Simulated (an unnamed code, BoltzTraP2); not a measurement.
## ZnCdSeS: deformation potentials from strained cells

What does a small strain do to the gap and valleys of ZnCdSeS? The cell was relaxed beforehand at this level; its volume lies 6.1 % under that of the starting entry.

Main program and level: unnamed code; DFT PBEsol, scalar-relativistic, plane waves, PAW.

**1. Set-up**

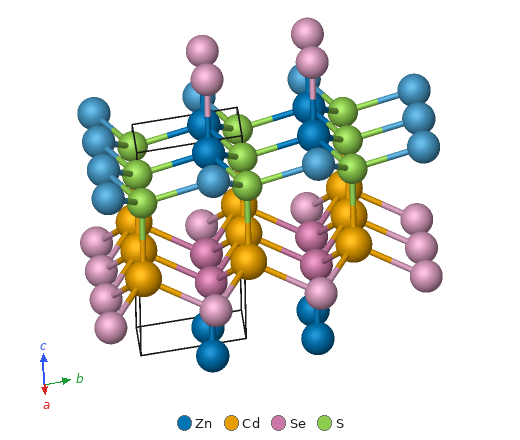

Start, viewed slightly off an axis; zinc blue, cadmium orange, selenium pink, sulfur green. 2×2×1 cells are drawn. Some periodic images of atoms are drawn too.

**2. Tight relaxation**

The runs that follow take small differences, which need a base closer to rest than an ordinary relaxation gives.

File input.yaml:

```yaml
crystal:
  lattice:
    - [4.010871083, -2.819e-07, 0.0]
    - [-2.0054352974, 3.4735163901, 0.0]
    - [0.0, 0.0, 6.7221720113]
  atoms:
    - { symbol: Zn, position: [0.3333333333, 0.6666666667, 0.9893637334] }
    - { symbol: Cd, position: [0.0, 0.0, 0.5190095205] }
    - { symbol: Se, position: [0.3333333333, 0.6666666667, 0.3516925404] }
    - { symbol: S, position: [0.0, 0.0, 0.8919342056] }
kpoints:
  mp_grid: { grid: [12, 12, 6] }
hamiltonian:
  xc: pbesol
scf:
  occupations: { method: fixed }
output:
  forces: true
  stress: true
  eigenvalues: true
relax:
  adjacent_minimum: "off"
  f_tol: 0.001
  max_steps: 60
  cell: { stress_tol: 0.01 }
```

On the command line:

```sh
dft run input.yaml --threads 2 --pin off --max-ram 5120MiB --backend cpu --events-out ev --progress --plain --runs-dir out
```

Numbers of over 12 decimals in the logs are rounded to 6 here.

What it wrote:

```text
Engine: dft, x86_64-unknown-linux-gnu
Pseudopotentials: kind: paw
Pseudopotential: Zn, paw, valence charge 12, recommended cutoff 420 eV (normal), Zn.paw
Pseudopotential: Cd, paw, valence charge 20, recommended cutoff 420 eV (normal), Cd.paw
Pseudopotential: Se, paw, valence charge 16, recommended cutoff 420 eV (normal), Se.paw
[...]
cell:  # Å, volume = 93.6533 Å³
    - [4.010864, -2.818806938692306e-7, 0]
    - [-2.005432, 3.473510, 0]
    - [0, 0, 6.722278]
  atoms:
    - { symbol: Zn, position: [0.333333, 0.666667, 0.989421] }
    - { symbol: Cd, position: [0, -2.775557561562891e-17, 0.519015] }
    - { symbol: Se, position: [0.333333, 0.666667, 0.351669] }
    - { symbol: S, position: [0, -2.7755575615628904e-17, 0.891896] }
[key lines of the parts left out:]
SCF converged after 8 iterations
Free energy (F): -17776.525815 eV
Fermi energy:    7.332745 eV
P = ⅓ Tr σ = 0.0005 GPa (0.005 kbar)
```

The job ended after 26 s (2 threads of Intel Xeon 6975P-C (Granite Rapids), shared host; peak memory 0.61 GiB; 51 s of CPU time).

Little changed from the start: no atom moved by 0.005 Å and no cell edge by 0.1 %.

This step gave:

* free energy: -17776.5258 eV
* pressure: 4.92e-4 GPa
* energy per atom: -4444.1315 eV
* volume per atom: 23.41 Å³
* VBM k: 0, 0, 0
* CBM k: 0, 0, 0
* gap on the ground-state mesh: 0.5936 eV
* direct gap on the ground-state mesh: 0.5936 eV

**3. Curvature at the band edges**

Central differences along 13 directions give the curvature at each extremum. Two step lengths are used, which the caption names.

File input.yaml:

```yaml
crystal:
  lattice:
    - [4.0108638717, -2.819e-07, 0.0]
    - [-2.0054316917, 3.473510145, 0.0]
    - [0.0, 0.0, 6.7222779546]
  atoms:
    - { symbol: Zn, position: [0.3333333333, 0.6666666667, 0.989420726] }
    - { symbol: Cd, position: [0.0, 0.0, 0.5190145799] }
    - { symbol: Se, position: [0.3333333333, 0.6666666667, 0.3516685975] }
    - { symbol: S, position: [0.0, 0.0, 0.8918960966] }
kpoints:
  mp_grid: { grid: [12, 12, 6] }
hamiltonian:
  xc: pbesol
scf:
  occupations: { method: gaussian, width: 0.01 }
  n_extra_bands: 10
output:
  eigenvalues: true
  eigenstates:
    kpoints:
      - [0.0, 0.0, 0.0]
      - [0.00510679, -0.002553395, 0.0]
      - [0.0, 0.00442261, 0.0]
      - [0.0, 0.0, 0.00855907]
      - [0.003611046, 0.001321735, 0.0]
      - [0.003611046, -0.004932781, 0.0]
      - [0.003611046, -0.001805523, 0.006052177]
      - [0.003611046, -0.001805523, -0.006052177]
      [... 98 more points cut here ...]
checkpoint:
  read: start.run
  write: ck
  compress: false
  write_wavefunctions: false
  write_every: 100000
```

What it wrote:

```text
Warning: checkpoint.read: basis.xc_grid differs: saved 2, current 1 (points along each axis for each point of the dense box; where the key is left out runs that use forces, runs that use the stress, dielectric runs by a finite field, finite-displacement phonons, runs of phonons.displacement_patterns under a GGA or a meta-GGA, phonons by method: dfpt, dielectric runs by the response, runs on support functions, runs on [...]
[...]
--- Band table (eV; the first three rows and the last of 100) ---
  k-point 0: bands = [... 23 lower, 5.8121, 6.6882, 7.3327, 7.3327, 7.9263, 9.7841, 12.8409, 12.8409, ... 6 higher]
  k-point 1: bands = [... 23 lower, 5.8383, 6.0465, 7.2947, 7.2947, 8.4541, 9.8649, 12.7940, 12.8676, ... 6 higher]
  k-point 2: bands = [... 23 lower, 5.8948, 5.8948, 7.2148, 7.2148, 9.0342, 10.1304, 12.3717, 12.9355, ... 6 higher]
  k-point 99: bands = [... 23 lower, 3.7148, 4.6441, 5.5320, 5.7215, 10.7912, 10.8785, 12.2448, 12.7585, ... 6 higher]
[key lines of the parts left out:]
SCF converged after 3 iterations
Free energy (F): -17776.525842 eV
Fermi energy:    7.629581 eV
```

Wall time 11 s (2 threads); peak memory 0.59 GiB; 21 s of CPU time.

This step gave:

- gap: 0.5936 eV
- least direct gap at the extrema: 0.5936 eV

Principal masses from central differences at 0.008 and 0.03 1/Å; none where several bands meet, where no mass tensor could be fitted or where the gap at the point is too small for a parabola. Band extrema:

```tsv
band	point	k1	k2	k3	valleys in the zone	degeneracy	E - E_VBM (eV)	direct gap there (eV)	m1 (m_e)	m2 (m_e)	m3 (m_e)	DOS mass of one valley (m_e)	conductivity mass (m_e)	non-parabolicity (1/eV)
conduction	Γ	0	0	0	1	1	0.5936	0.5936	0.091	0.091	0.109	0.0967	0.0963	1.3
valence	Γ	0	0	0	1	2	0	0.5936	-	-	-	-	-	-
```

The refined gap is 0.594 eV, within a few meV of the value on the ground-state mesh.

**4. Strained cell: uniform, +0.5 %**

Uniform scaling of the cell gives the volume potentials and the stiffness against it.

The cell differs from the one that the last finished run ended in (a 4.011 → 4.031 Å, b 4.011 → 4.031 Å, c 6.722 → 6.756 Å).

File input.yaml:

```yaml
crystal:
  lattice:
    - [4.0309181911, -2.833e-07, 0.0]
    - [-2.0154588502, 3.4908776957, 0.0]
    - [0.0, 0.0, 6.7558893443]
  atoms:
    - { symbol: Zn, position: [0.3333333333, 0.6666666667, 0.989420726] }
    - { symbol: Cd, position: [0.0, 0.0, 0.5190145799] }
    - { symbol: Se, position: [0.3333333333, 0.6666666667, 0.3516685975] }
    - { symbol: S, position: [0.0, 0.0, 0.8918960966] }
kpoints:
  mp_grid: { grid: [9, 9, 4] }
hamiltonian:
  xc: pbesol
scf:
  occupations: { method: gaussian, width: 0.01 }
  n_extra_bands: 8
output:
  forces: true
  stress: true
  eigenvalues: true
  eigenstates: { kpoints: [[0.0, 0.0, 0.0], [0.0, 0.0, 0.0]] }
  write_potential: true
  volumetric_format: npy
relax:
  adjacent_minimum: "off"
  f_tol: 0.002
  max_steps: 30
```

What it wrote:

```text
[...]
--- Relaxed structure (4 steps of the walk, 4 accepted, 0 SCFs on fresh bases) ---
  F+E_penalty+E_count = -17776.52143570 eV   max|allowed force component| = 9.959e-4 eV/Å
  atoms:
    - { symbol: Zn, position: [0.333333, 0.666667, 0.989923] }
    - { symbol: Cd, position: [0, -2.7824380723807585e-17, 0.518460] }
    - { symbol: Se, position: [0.333333, 0.666667, 0.352123] }
    - { symbol: S, position: [0, -2.7805520613050626e-17, 0.891493] }
[key lines of the parts left out:]
SCF converged after 4 iterations
Free energy (F): -17776.521436 eV
Fermi energy:    7.396428 eV
P = ⅓ Tr σ = -0.8776 GPa (-8.776 kbar)
```

Wall time 12 s (2 threads); peak memory 0.52 GiB.

Hardly anything moved in the relaxation; the energy changed by under 0.2 meV an atom.

From the run's Fermi level; bands 1 to 27 are filled. Levels at the listed points:

```tsv
k1	k2	k3	band 25 (eV)	band 26 (eV)	band 27 (eV)	band 28 (eV)	band 29 (eV)	band 30 (eV)
0	0	0	-0.9095	-0.2825	-0.2825	0.2823	2.153	5.252
0	0	0	-0.9095	-0.2825	-0.2825	0.2823	2.153	5.252
```

The pressure is -0.88 GPa.

**5. Strained cell: uniform, -0.5 %**

The same strain reversed: the difference of the two runs gives the linear term.

The cell differs from the one that the last finished run ended in (a 4.031 → 3.991 Å, b 4.031 → 3.991 Å, c 6.756 → 6.689 Å).

Edit input.yaml of step 4 so:

```diff
@@ -2,5 +2,5 @@
   lattice:
-    - [4.0309181911, -2.833e-07, 0.0]
-    - [-2.0154588502, 3.4908776957, 0.0]
-    - [0.0, 0.0, 6.7558893443]
+    - [3.9908095524, -2.805e-07, 0.0]
+    - [-1.9954045333, 3.4561425942, 0.0]
+    - [0.0, 0.0, 6.6886665648]
   atoms:
```

What it wrote:

```text
[...]
Crystal: 4 atoms, lattice volume = 92.255 Å³
Basis set: ecut = 420 eV, 1787 PW (Γ), exchange–correlation on 54×54×90 points (8 copies of the dense FFT grid, shifted against one another)
Bands: 35, of which v1, the nominal top of the filled ones, is band 27 counted from 1 (26 counted from 0)
Symmetry: 6 space group operations
[...]
--- Relaxed structure (4 steps of the walk, 4 accepted, 0 SCFs on fresh bases) ---
  F+E_penalty+E_count = -17776.52129371 eV   max|allowed force component| = 6.862e-4 eV/Å
  atoms:
    - { symbol: Zn, position: [0.333333, 0.666667, 0.988900] }
    - { symbol: Cd, position: [0.0, -2.7755575615628914e-17, 0.519571] }
    - { symbol: Se, position: [0.333333, 0.666667, 0.351202] }
    - { symbol: S, position: [0.0, -2.7755575615628914e-17, 0.892327] }
[key lines of the parts left out:]
SCF converged after 4 iterations
Free energy (F): -17776.521294 eV
Fermi energy:    7.867992 eV
P = ⅓ Tr σ = 0.9405 GPa (9.405 kbar)
```

Elapsed: 13 s, on 2 threads; peak memory 0.51 GiB.

Hardly anything moved in the relaxation; the energy changed by under 0.2 meV an atom.

From the run's Fermi level; bands 1 to 27 are filled. Levels at the listed points:

```tsv
k1	k2	k3	band 25 (eV)	band 26 (eV)	band 27 (eV)	band 28 (eV)	band 29 (eV)	band 30 (eV)
0	0	0	-0.9735	-0.3111	-0.3111	0.311	2.156	5.169
0	0	0	-0.9735	-0.3111	-0.3111	0.311	2.156	5.169
```

The pressure is 0.94 GPa.

**6. Strained cell: along x, +0.5 %**

A stretch along x gives the potentials and stresses for that axis.

The cell differs from the one that the last finished run ended in (a 3.991 → 4.031 Å, b 3.991 → 4.016 Å, c 6.689 → 6.722 Å).

Edit input.yaml of step 5 so:

```diff
@@ -2,5 +2,5 @@
   lattice:
-    - [3.9908095524, -2.805e-07, 0.0]
-    - [-1.9954045333, 3.4561425942, 0.0]
-    - [0.0, 0.0, 6.6886665648]
+    - [4.0309181911, -2.819e-07, 0.0]
+    - [-2.0154588502, 3.473510145, 0.0]
+    - [0.0, 0.0, 6.7222779546]
   atoms:
```

What it wrote:

```text
[...]
--- Relaxed structure (4 steps of the walk, 4 accepted, 0 SCFs on fresh bases) ---
  F+E_penalty+E_count = -17776.52474208 eV   max|allowed force component| = 1.824e-3 eV/Å
  atoms:
    - { symbol: Zn, position: [0.332935, 0.665871, 0.989368] }
    - { symbol: Cd, position: [0.000135275, 0.00027055, 0.518600] }
    - { symbol: Se, position: [0.334329, 0.668657, 0.352061] }
    - { symbol: S, position: [-0.000732594, -0.00146519, 0.891971] }
[key lines of the parts left out:]
SCF converged after 5 iterations
Free energy (F): -17776.524742 eV
Fermi energy:    7.554586 eV
P = ⅓ Tr σ = -0.2837 GPa (-2.837 kbar)
```

Wall time 28 s (2 threads); peak memory 0.62 GiB.

The steps of the relaxation:

```tsv
step	energy less that of the first step (eV)	largest force component (eV/Å)
1	0.0000	0.0398
2	-0.0002	0.0081
3	-0.0002	0.0039
4	-0.0002	0.0018
```

The run keeps the 2 symmetry operations that it works with, so distortions that break them were not tested.

Final coordinates:

```xyz
4
Lattice="4.0309 0.0000 0.0000 -2.0155 3.4735 0.0000 0.0000 0.0000 6.7223" Properties=species:S:1:pos:R:3 pbc="T T T"
Zn    0.0000    2.3129    6.6508
Cd    0.0000    0.0009    3.4862
Se    0.0000    2.3226    2.3667
S     0.0000   -0.0051    5.9961
```

From the run's Fermi level; bands 1 to 27 are filled. Levels at the listed points:

```tsv
k1	k2	k3	band 25 (eV)	band 26 (eV)	band 27 (eV)	band 28 (eV)	band 29 (eV)	band 30 (eV)
0	0	0	-0.9267	-0.3123	-0.2906	0.2906	2.138	5.189
0	0	0	-0.9267	-0.3123	-0.2906	0.2906	2.138	5.189
```

First to last step the energy falls by 0.000 eV; the largest move, 0.007 Å, is that of Se3.

**7. Strained cell: along x, -0.5 %**

The opposite sign, so that central differences cancel the even orders.

The cell differs from the one that the last finished run ended in (a 4.031 → 3.991 Å, b 4.016 → 4.006 Å, γ 120.1 → 119.9°).

Edit input.yaml of step 6 so:

```diff
@@ -2,4 +2,4 @@
   lattice:
-    - [4.0309181911, -2.819e-07, 0.0]
-    - [-2.0154588502, 3.473510145, 0.0]
+    - [3.9908095524, -2.819e-07, 0.0]
+    - [-1.9954045333, 3.473510145, 0.0]
     - [0.0, 0.0, 6.7222779546]
```

What it wrote:

```text
[...]
Crystal: 4 atoms, lattice volume = 93.185 Å³
Basis set: ecut = 420 eV, 1819 PW (Γ), exchange–correlation on 54×54×90 points (8 copies of the dense FFT grid, shifted against one another)
Bands: 35, of which v1, the nominal top of the filled ones, is band 27 counted from 1 (26 counted from 0)
Symmetry: 2 space group operations
[...]
--- Relaxed structure (4 steps of the walk, 4 accepted, 0 SCFs on fresh bases) ---
  F+E_penalty+E_count = -17776.52472338 eV   max|allowed force component| = 1.647e-3 eV/Å
  atoms:
    - { symbol: Zn, position: [0.333715, 0.667429, 0.989494] }
    - { symbol: Cd, position: [-0.000132271, -0.000264542, 0.519428] }
    - { symbol: Se, position: [0.332335, 0.664669, 0.351263] }
    - { symbol: S, position: [0.00074958, 0.00149916, 0.891815] }
[key lines of the parts left out:]
SCF converged after 5 iterations
Free energy (F): -17776.524723 eV
Fermi energy:    7.716551 eV
P = ⅓ Tr σ = 0.2879 GPa (2.879 kbar)
```

Run time: 27 s. Hardware: 2 threads; peak memory 0.62 GiB.

The steps of the relaxation:

```tsv
step	energy less that of the first step (eV)	largest force component (eV/Å)
1	0.0000	0.0414
2	-0.0002	0.0089
3	-0.0002	0.0043
4	-0.0002	0.0016
```

The run keeps the 2 symmetry operations that it works with, so distortions that break them were not tested.

Final coordinates:

```cif
data_structure
_symmetry_space_group_name_H-M 'P 1'
_symmetry_Int_Tables_number 1
_cell_length_a 3.9908
_cell_length_b 4.0059
_cell_length_c 6.7223
_cell_angle_alpha 90.000
_cell_angle_beta 90.000
_cell_angle_gamma 119.876
_cell_volume 93.19
loop_
_atom_site_label
_atom_site_type_symbol
_atom_site_fract_x
_atom_site_fract_y
_atom_site_fract_z
_atom_site_occupancy
Zn1 Zn 0.33371 0.66743 0.98949 1
Cd2 Cd 0.99987 0.99974 0.51943 1
Se3 Se 0.33233 0.66467 0.35126 1
S4 S 0.00075 0.00150 0.89182 1
```

From the run's Fermi level; bands 1 to 27 are filled. Levels at the listed points:

```tsv
k1	k2	k3	band 25 (eV)	band 26 (eV)	band 27 (eV)	band 28 (eV)	band 29 (eV)	band 30 (eV)
0	0	0	-0.9672	-0.3139	-0.2915	0.2915	2.16	5.175
0	0	0	-0.9672	-0.3139	-0.2915	0.2915	2.16	5.175
```

First to last step the energy falls by 0.000 eV; the largest move, 0.007 Å, is that of Se3.

(Part 1 of 2 ends here.)

[Launcher and loader lines and one remark on files are left out of these logs.]

[Logs are printed without paths, hosts, clocks, repeated set-up lines and the standing remarks that a program may print on its own settings, such as how far it seeks lower states.]

[Hosts, paths, dates, database ids (printed as entryN), source tags and the programs' standing remarks are cut or masked in the printed files.]
